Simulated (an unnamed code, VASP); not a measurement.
# ZrO2 (Cubic zirconia): VASP beside the unnamed code

Wanted: the spread between two codes on one cell, functional and k mesh.

Method: plane waves, with VASP 6.6.1 beside it; single point at PBE, in the unnamed code.

The database entry behind the starting cell differs from later determinations by our own check (about 0.5 % short), so it need not match the best structure at ambient conditions.

## 1. Starting point

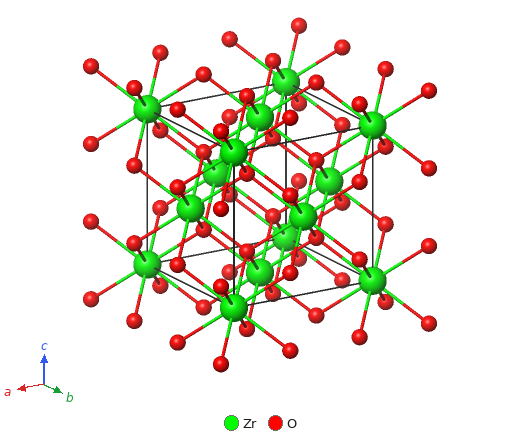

Start, viewed from a free direction; zirconium green, oxygen red. This picture shows the conventional cell, with its axes. Some periodic images of atoms are drawn too.

## 2. VASP: single point, PBE

With cell and atoms fixed, the geometry can't cause a difference; cores, projectors, grids and the points listed under the comparison can.

Lines of VASP's logs that name or quote its potential files are left out.

The input, INCAR:

```
SYSTEM = ZrO2
PREC = Accurate
ENCUT = 520
EDIFF = 1E-07
NELM = 100
ISMEAR = 0
SIGMA = 0.01
LREAL = .FALSE.
ALGO = Normal
GGA = PE
NBANDS = 18
LASPH = .TRUE.
LORBIT = 11
LWAVE = .FALSE.
LCHARG = .FALSE.
KPAR = 2
```

The input, POSCAR:

```
ZrO2
1.0
    0.0000000000      2.5350000000      2.5350000000
    2.5350000000      0.0000000000      2.5350000000
    2.5350000000      2.5350000000      0.0000000000
Zr O
1 2
Direct
    0.0000000000      0.0000000000      0.0000000000
    0.7500000000      0.7500000000      0.7500000000
    0.2500000000      0.2500000000      0.2500000000
```

The input, KPOINTS:

```
Automatic mesh
0
Gamma
6 6 6
0 0 0
```

Potentials, in the order of the species: Zr_sv and O (PBE family, release 64).

Launch:

```bash
> mpirun -np 2 vasp_std
```

Numbers of over 12 decimals in the logs are rounded to 6 here.

The log of the run:

```text
[banner, memory and clock lines left out]
running    2 mpi-ranks, on    1 nodes
 distrk:  each k-point on    1 cores,    2 groups
 distr:  one band on    1 cores,    1 groups

 POSCAR found type information on POSCAR ZrO
 POSCAR found :  2 types and       3 ions
 LDA part: xc-table for (Slater+PW92), standard interpolation
 POSCAR, INCAR and KPOINTS ok, starting setup
 FFT: planning ... GRIDC
 FFT: planning ... GRID_SOFT
 FFT: planning ... GRID
 WAVECAR not read
 entering main loop
       N       E                     dE             d eps       ncg     rms          rms(c)
DAV:   1     0.181313588083E+03    0.18131E+03   -0.14774E+04   576   0.137E+03
DAV:   2    -0.261395405830E+02   -0.20745E+03   -0.20261E+03   724   0.353E+02
DAV:   3    -0.345922293286E+02   -0.84527E+01   -0.84242E+01   774   0.694E+01
DAV:   4    -0.348572383655E+02   -0.26501E+00   -0.26488E+00   794   0.951E+00
DAV:   5    -0.348604091528E+02   -0.31708E-02   -0.31706E-02   722   0.111E+00    0.248E+01
DAV:   6    -0.285955875338E+02    0.62648E+01   -0.25497E+01   590   0.418E+01    0.877E+00
DAV:   7    -0.285730870438E+02    0.22500E-01   -0.13444E+00   816   0.818E+00    0.680E+00
DAV:   8    -0.285475097056E+02    0.25577E-01   -0.19378E-01   602   0.433E+00    0.598E-01
DAV:   9    -0.285451080584E+02    0.24016E-02   -0.22491E-02   700   0.104E+00    0.389E-01
DAV:  10    -0.285464208547E+02   -0.13128E-02   -0.50323E-03   600   0.720E-01    0.211E-01
DAV:  11    -0.285464297638E+02   -0.89091E-05   -0.16333E-03   584   0.375E-01    0.179E-01
DAV:  12    -0.285463459206E+02    0.83843E-04   -0.25791E-04   614   0.147E-01    0.178E-02
DAV:  13    -0.285463465426E+02   -0.62195E-06   -0.21106E-05   724   0.382E-02    0.149E-02
DAV:  14    -0.285463461811E+02    0.36149E-06   -0.37548E-06   606   0.164E-02    0.306E-03
DAV:  15    -0.285463462125E+02   -0.31437E-07   -0.12895E-07   544   0.322E-03
   1 F= -.28546346E+02 E0= -.28546346E+02  d E =-.752582E-32
```

OUTCAR, selected parts (step 2):

```text
ion  position               nearest neighbor table
   1  0.000  0.000  0.000-   2 2.20   2 2.20   2 2.20   2 2.20   3 2.20   3 2.20   3 2.20   3 2.20

  LATTYP: Found a face centered cubic cell.
 ALAT       =     5.0700000000

 Subroutine GETGRP returns: Found 48 space group operations
 (whereof 48 operations were pure point group operations)

The static configuration has the point symmetry O_h .

 Found     16 irreducible k-points:

   k-points           NKPTS =     16   k-points in BZ     NKDIM =     16   number of bands    NBANDS=     18

   dimension x,y,z NGX =    28 NGY =   28 NGZ =   28
   dimension x,y,z NGXF=    56 NGYF=   56 NGZF=   56

   ENCUT  =  520.0 eV  38.22 Ry    6.18 a.u.   6.67  6.67  6.67*2*pi/ulx,y,z

   NELECT =      24.0000    total number of electrons

 k-points in reciprocal lattice and weights: Automatic mesh
   0.00000000  0.00000000  0.00000000       0.005
   0.16666667  0.00000000  0.00000000       0.037
   0.33333333  0.00000000  0.00000000       0.037
   0.50000000  0.00000000  0.00000000       0.019
   0.16666667  0.16666667  0.00000000       0.028
   0.33333333  0.16666667  0.00000000       0.111
   0.50000000  0.16666667  0.00000000       0.111
  -0.33333333  0.16666667  0.00000000       0.111
  -0.16666667  0.16666667  0.00000000       0.056
[...]
-0.33333333  0.33333333  0.16666667       0.111
  -0.33333333  0.50000000  0.16666667       0.056

 average (electrostatic) potential at core
       1 -75.6433       2 -66.3961       3 -66.3961

 E-fermi :   7.4383

 k-point     1 :       0.0000    0.0000    0.0000
  band No.  band energies     occupation
    ...
      8       2.0579      2.00000
      9       2.0579      2.00000
     10       6.8226      2.00000
     11       6.8226      2.00000
     12       6.8226      2.00000
     13      10.7431      0.00000
     14      10.7431      0.00000
     15      14.0256      0.00000
     16      16.8686      0.00000
     17      16.8686      0.00000
    ...

 k-point     2 :       0.1667    0.0000    0.0000
  band No.  band energies     occupation
    ...
      8       2.3195      2.00000
      9       2.7844      2.00000
     10       6.2204      2.00000
     11       6.3706      2.00000
     12       6.3706      2.00000
     13      11.1984      0.00000
     14      11.1984      0.00000
     15      14.6257      0.00000
     16      16.1952      0.00000
     17      16.4890      0.00000
    ...

 k-point     3 :       0.3333    0.0000    0.0000
  band No.  band energies     occupation
    ...
      8       2.8446      2.00000
      9       4.1728      2.00000
     10       5.2782      2.00000
     11       5.8208      2.00000
     12       5.8208      2.00000
     13      11.5262      0.00000
     14      11.5262      0.00000
     15      13.7536      0.00000
     16      16.0148      0.00000
     17      16.0148      0.00000
    ...

  Total        1.4446247      1.4446247      1.4446247      0.0000000      0.0000000      0.0000000
  in kB       71.0398026     71.0398026     71.0398026      0.0000000      0.0000000      0.0000000
  external PRESSURE =      71.0398026 kB  Pullay stress =       0.0000000 kB

  energy-cutoff  :      520.00
  volume of cell :       32.58
      direct lattice vectors                 reciprocal lattice vectors
     0.000000000  2.535000000  2.535000000    -0.197238659  0.197238659  0.197238659
     2.535000000  0.000000000  2.535000000     0.197238659 -0.197238659  0.197238659
     2.535000000  2.535000000  0.000000000     0.197238659  0.197238659 -0.197238659

 POSITION                                       TOTAL-FORCE (eV/Angst)
 -----------------------------------------------------------------------------------
      0.00000      0.00000      0.00000        -0.000000      0.000000     -0.000000
      3.80250      3.80250      3.80250         0.000000     -0.000000      0.000000
      1.26750      1.26750      1.26750        -0.000000      0.000000     -0.000000
 -----------------------------------------------------------------------------------
    total drift:                                0.000000      0.000000      0.000000

  FREE ENERGIE OF THE ION-ELECTRON SYSTEM (eV)
  ---------------------------------------------------
  free  energy   TOTEN  =       -28.5463462125 eV

  energy  without entropy=      -28.5463462125  energy(sigma->0) =      -28.54634621

 total charge
# of ion       s       p       d       tot
------------------------------------------
    1        2.171   6.055   1.321   9.547
    2        1.565   3.546   0.000   5.111
    3        1.565   3.546   0.000   5.111
--------------------------------------------------
tot          5.300  13.147   1.321  19.769

[... 3 further parts left out ...]
```

The run ends at a pressure of 7.10 GPa.

## 3. The unnamed code: single point, PBE

The unnamed code runs on its default PAW (the set named soft_2) files.

The same cell, functional, mesh and smearing now go to the unnamed code, which takes its cutoff from its data sets.

The input, input.yaml:

```yaml
crystal:
  lattice:
    - [0.0, 2.535, 2.535]
    - [2.535, 0.0, 2.535]
    - [2.535, 2.535, 0.0]
  atoms:
    - { symbol: Zr, position: [0.0, 0.0, 0.0] }
    - { symbol: O, position: [0.75, 0.75, 0.75] }
    - { symbol: O, position: [0.25, 0.25, 0.25] }
hamiltonian:
  xc: pbe
  pseudopotentials: { kind: paw }
kpoints:
  mp_grid: { grid: [6, 6, 6] }
scf:
  occupations: { method: gaussian, width: 0.01 }
  n_extra_bands: 4
output:
  forces: true
  stress: true
  eigenvalues: true
  write_density: true
  write_potential: true
  elf: true
  volumetric_format: npy
```

Launch:

```bash
> dft run input.yaml --threads 2 --pin off --max-ram 4608MiB --backend cpu --events-out ev --progress --plain --runs-dir out
```

The log of the run:

```text
scf.n_extra_bands = 4 over 12 filled bands (N_el = 24.0): the run solves 16 bands
Engine: dft, aarch64-unknown-linux-gnu
Pseudopotentials: kind: paw
Pseudopotential: Zr, paw, valence charge 12, recommended cutoff 420 eV (normal), Zr.paw
Pseudopotential: O, paw, valence charge 6, recommended cutoff 420 eV (normal), O.paw
Functional definition: PBE
  parameter kappa = 0.804
  parameter beta = 0.066725
  exchange = pbe_x(kappa = kappa, mu = beta*pi^2/3)
  correlation = pbe_c(beta = beta)
Crystal: 3 atoms, lattice volume = 32.581 Å³
Basis set: ecut = 420 eV, 609 PW (Γ), exchange–correlation on 48×48×48 points (8 copies of the dense FFT grid, shifted against one another)
Bands: 16, of which v1, the nominal top of the filled ones, is band 12 counted from 1 (11 counted from 0)
Symmetry: 48 space group operations
Space group: Fm-3m (ITA 225), of the structure as read, at distance tolerance 3.2e-5 Å
k-points: 16 of 216
Non-local potential: Zr, projectors of the file, l = 0: 3, l = 1: 2, l = 2: 2, l = 3: 2
Non-local potential: O, projectors of the file, l = 0: 2, l = 1: 2, l = 2: 1
PAW form: soft (Blöchl's): semilocal exchange-correlation on the pseudo side does not see the compensation charge
PAW one-centre angular grid: Zr, 590 points (default); XC on 64 Gauss nodes
PAW one-centre angular grid: O, 110 points (default); XC on 64 Gauss nodes
Initial density: superposition of atomic densities (neutral atoms: chi_scale 0, normalization atom), corrected by the library's trained network
Initial wavefunctions: pseudopotential atomic-orbital guess
Functional: x = pbe(κ = 0.804, μ = 0.219515), c = pbe(β = 0.066725)
SCF iter   1: F=—  HF=-5323.802028 eV  |F-HF|=—  |Δ(HF+E_count)|=         —  Δρ=2.24e-3  dr2=1.08e-3  ethr=1.77e-3  ⟨swp⟩=6.1  Hψ=1227  notcnv=0
preconditioner: auto → none  [insulator: Δε(μ)=3.425 eV  Ē_g=17.353 eV  σ=0.010 eV  W_gap=1.00  n_scr=14 (ndim 8)  ℏωp=30.5 eV  f_vac=0.023  D(μ)=0.00/eV (n_scr^D=0)  ε∞_Penn≈4.1]
SCF iter   2: F=—  HF=-5323.801983 eV  |F-HF|=—  |Δ(HF+E_count)|=   4.42e-5  Δρ=1.54e-3  dr2=5.87e-4  ethr=4.48e-6  ⟨swp⟩=2.2  Hψ=644  notcnv=0
SCF iter   3: F=—  HF=-5323.801874 eV  |F-HF|=—  |Δ(HF+E_count)|=   1.10e-4  Δρ=5.99e-4  dr2=1.77e-5  ethr=2.45e-6  ⟨swp⟩=2.0  Hψ=419  notcnv=0
SCF iter   4: F=—  HF=-5323.801823 eV  |F-HF|=—  |Δ(HF+E_count)|=   5.10e-5  Δρ=1.61e-4  dr2=1.49e-6  ethr=7.39e-8  ⟨swp⟩=2.0  Hψ=470  notcnv=0
iter 5 did not close the SCF: its close was put off for the readings that it lacked (scf_convergence_deferred on its scf_iter line)
SCF iter   5: F=-5323.801830 eV  HF=-5323.801830 eV  |F-HF|=2.84e-8  |Δ(HF+E_count)|=   6.86e-6  Δρ=1.36e-5  dr2=1.75e-8  ethr=6.20e-9  ⟨swp⟩=2.0  Hψ=456  notcnv=0
SCF iter   6: F=-5323.801830 eV  HF=-5323.801830 eV  |F-HF|=1.66e-10  |Δ(HF+E_count)|=   3.35e-8  Δρ=1.79e-6  dr2=6.39e-10  ethr=7.30e-11  ⟨swp⟩=5.3  Hψ=1491  notcnv=0
SCF 1 converged in 6 iterations: F = -5323.801830 eV  dr2 = 6.39e-10
  greatest PAW one-centre occupation: 0.995 electrons in one spin orbital (limit 2), on the Zr atom at site 0 (counted from 0), in its partial waves of l = 0
SCF converged after 6 iterations
Free energy (F): -5323.801830 eV
Harris-Foulkes:  -5323.801830 eV  (|F-HF|=1.66e-10)
Internal energy: -5323.801830 eV  (E = F + TS)
E sigma→0 (E₀):  -5323.801830 eV
Fermi energy:    14.041952 eV
--- Per-component energies (eV) ---
  E_band       = -56.251823
  E_kinetic    = 689.107612
  E_local      = -1130.942234  (includes V_loc(G=0)·N_el)
  E_nonlocal   = 171.190305
  E_hartree    = 373.963944
  E_xc         = -312.417170
  E_vxc        = -383.462840  (∫ρ·V_xc dr)
  E_paw        = -3268.958049  (= ΣΔE_a)
  E_vpaw       = -150.077093  (= ΣTr[D̂ρ^β])
  E_aug_tail   = 0.005057  (compensation charges beyond the density's cutoff)
  E_ewald      = -1845.751294
  E_smearing   = -0.000000  (= −TS)
  E_closure    = 0.000000  (closes the sum)
  Σ components = -5323.801830   (vs F -5323.801830, Δ=0.00e0)
--- Forces (eV/Å), atoms counted from 1 ---
  atom   1  Zr    -0.00000000     0.00000000     0.00000000
  atom   2  O     -0.00000000     0.00000000     0.00000000
  atom   3  O     -0.00000000    -0.00000000    -0.00000000
  max |Σ_I F_I| component: 5.78e-18 eV/Å
--- Stress (GPa, compression-positive) ---
        6.763350      -0.000000       0.000000
       -0.000000       6.763350      -0.000000
        0.000000      -0.000000       6.763350
  P = ⅓ Tr σ = 6.7634 GPa (67.634 kbar)
--- Band table (eV; the first three rows and the last of 16) ---
  k-point 0: bands = [... 8 lower, 7.0461, 11.8102, 11.8102, 11.8102, 15.7383, 15.7383, 19.0149, 21.8531]
  k-point 1: bands = [... 8 lower, 7.7722, 11.2074, 11.3587, 11.3587, 16.1912, 16.1912, 19.6158, 21.1805]
  k-point 2: bands = [... 8 lower, 9.1615, 10.2665, 10.8101, 10.8101, 16.5165, 16.5165, 18.7429, 21.0020]
  k-point 15: bands = [... 8 lower, 9.5537, 10.3704, 10.9162, 12.1958, 16.6172, 17.0958, 18.4694, 19.1262]
```

It took 3.3 s on 2 threads of Arm Neoverse V2, shared host; peak memory 0.33 GiB.

Reading the cycles: dr2 is the Hartree energy of the density residual (eV), the measure of convergence; HF is the Harris–Foulkes estimate of the energy, which meets the free energy F at convergence.

The run ends at a pressure of 6.76 GPa.

## 4. Side by side

Known differences besides the PAW data sets themselves: the cutoff is 420 eV in the unnamed code and 520 eV in VASP. Total energies have different zeros and are not compared.

Both answers:

```csv
quantity,unnamed code,VASP,difference
pressure (GPa),6.76,7.10,-0.34
gap on the k mesh (eV),3.393,3.385,+0.008
```

The unnamed code's pressure holds a Pulay correction of 0.71 GPa; VASP's holds none.

## 5. Results

```json
{
  "difference in gap on the k mesh (single point, PBE)": "0.0076 eV"
}
```

In words: The difference in gap on the k mesh is 0.0076 eV (single point, PBE), within the 0.08 eV picked in this series as the mark of a large difference. How closely two codes agree says nothing of how well the functional describes the real material.

[Lines on the potential files, build, host, timing and source positions are cut from VASP's logs without a mark.]

[Logs are printed without paths, hosts, clocks, repeated set-up lines and the standing remarks that a program may print on its own settings, such as how far it seeks lower states.]

[Hosts, paths, dates, database ids (printed as entryN), source tags and the programs' standing remarks are cut or masked in the printed files.]
